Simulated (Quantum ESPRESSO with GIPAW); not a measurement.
# Strain and the 19F shielding in BaF2

GIPAW runs (PBEsol, plane-wave PAW from pslibrary 1.0.0 recipes, cutoffs 55 and 330 Ry, one 5×5×3 mesh for all shielding runs; Quantum ESPRESSO with GIPAW, a patched development version; no spin-orbit coupling, no macroscopic shape term) on BaF2, space group P6_3/mmc before straining. The cell below is strained in the basal plane, with the c axis held, and the atoms keep their fractional coordinates.

```
CELL_PARAMETERS angstrom
4.45539 0.00000 0.00000
-2.22770 3.85848 0.00000
0.00000 0.00000 6.21667
ATOMIC_POSITIONS crystal
Ba 0.66667 0.33333 0.75000
Ba 0.33333 0.66667 0.25000
F 0.33333 0.66667 0.75000
F 0.66667 0.33333 0.25000
F 0.00000 0.00000 0.00000
F 0.00000 0.00000 0.50000
```

The cell is a computed entry of the Materials Project; it need not be the form that is stable at ambient conditions.

The bonds are those of F(1) (atom 3; bound to Ba5). One row is withheld.

```tsv
strain (%)	mean bond (Å)	σ_iso Ba (ppm)	σ_iso F(1) (ppm)	σ_iso F(2) (ppm)	span F(1) (ppm)
-2	2.7559	5186.79	74.75	207.37	52.0
-1.5	2.7636	?	?	?	?
-1	2.7713	5218.16	82.60	209.21	45.8
0	2.7867	5247.99	90.21	210.92	39.7
+0.5	2.7944	5262.31	93.92	211.73	36.6
+1	2.8022	5276.31	97.57	212.50	33.6
+2	2.8176	5303.26	104.69	213.96	27.6
```

**Task.** Fit σ_iso of F(1) against strain, judge whether a straight line is enough, and predict the withheld row at -1.5 %.

1. With n = 6: Σx = 0.500, Σy = 543.74, Σx² = 10.2500, Σxy = 121.810.

2. Slope b = (nΣxy − ΣxΣy)/(nΣx² − (Σx)²) = 7.49 ppm per %, intercept a = (Σy − bΣx)/n = 90.00 ppm.

3. Residuals (run less line), in the order of the table: -0.26, +0.09, +0.21, +0.17, +0.08, -0.30 ppm. They bend in one sense; the largest is 1.0 % of the range of σ, so a line serves for most purposes and a parabola takes up the rest: σ = 90.21 + 7.485 x − 0.122 x², with residuals of 0.01 ppm or less.

4. At -1.5 % (inside the fitted range) the line gives 78.76 ppm and the parabola 78.71 ppm.

5. The run gives:

```tsv
strain (%)	mean bond (Å)	σ_iso Ba (ppm)	σ_iso F(1) (ppm)	σ_iso F(2) (ppm)	span F(1) (ppm)
-1.5	2.7636	5202.68	78.71	208.31	48.9
```

Prediction less run: the line misses by +0.05 ppm, the parabola hits it to the digits shown. By the parabola, a strain of +1 % changes σ of F(1) by +7.36 ppm and one of −1 % by -7.61 ppm; the mean slope is +7.49 ppm per %, or 4.9 ppm for 0.01 Å of mean bond length. The shift moves the opposite way, scaled by the slope of a reference line. Over the table σ of Ba goes from 5186.79 to 5303.26 ppm. Over the table σ of F(2) goes from 207.37 to 213.96 ppm. Zero strain is the database's lattice, not this functional's rest cell, and neither cutoff nor mesh was tested for the slopes. The omitted shape term, common to all sites, changes with strain too. This build of gipaw.x prints that it is not audited and that its numbers are no references by themselves.

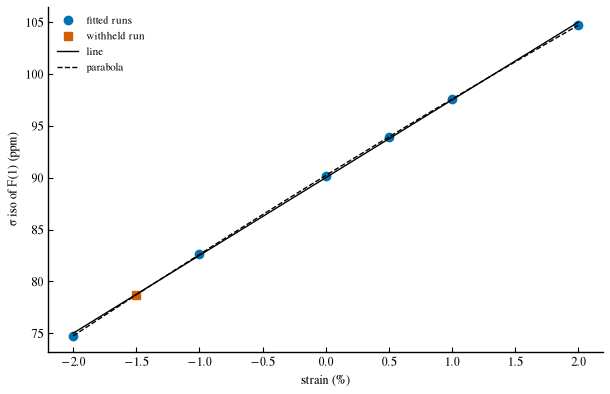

σ_iso of F(1) against strain.

Measured cost of this study's runs, whether or not they are used above (PBEsol, BaF2, 6 atoms, k-mesh 5×5×3, cutoff 55 Ry), all on 4 MPI ranks of Arm Neoverse V1, shared host:

| program | run | runs | wall time |
| --- | --- | --- | --- |
| Quantum ESPRESSO's pw.x | SCF | 8 | 20 to 25 s each |
| Quantum ESPRESSO's gipaw.x | NMR shieldings | 7 | 2.2 to 2.9 min each |

Each time is that of one step. Some steps read the files of earlier runs, which need not all be listed here.

[Banner, clock, file and message-heading lines were taken out of the pw.x and gipaw.x logs.]

[Logs are printed without paths, hosts, clocks, repeated set-up lines and the standing remarks that a program may print on its own settings, such as how far it seeks lower states.]

[Hosts, paths, dates, database ids (printed as entryN), source tags and the programs' standing remarks are cut or masked in the printed files.]

[This study's Quantum ESPRESSO runs used a patched development version (8.0dev).]
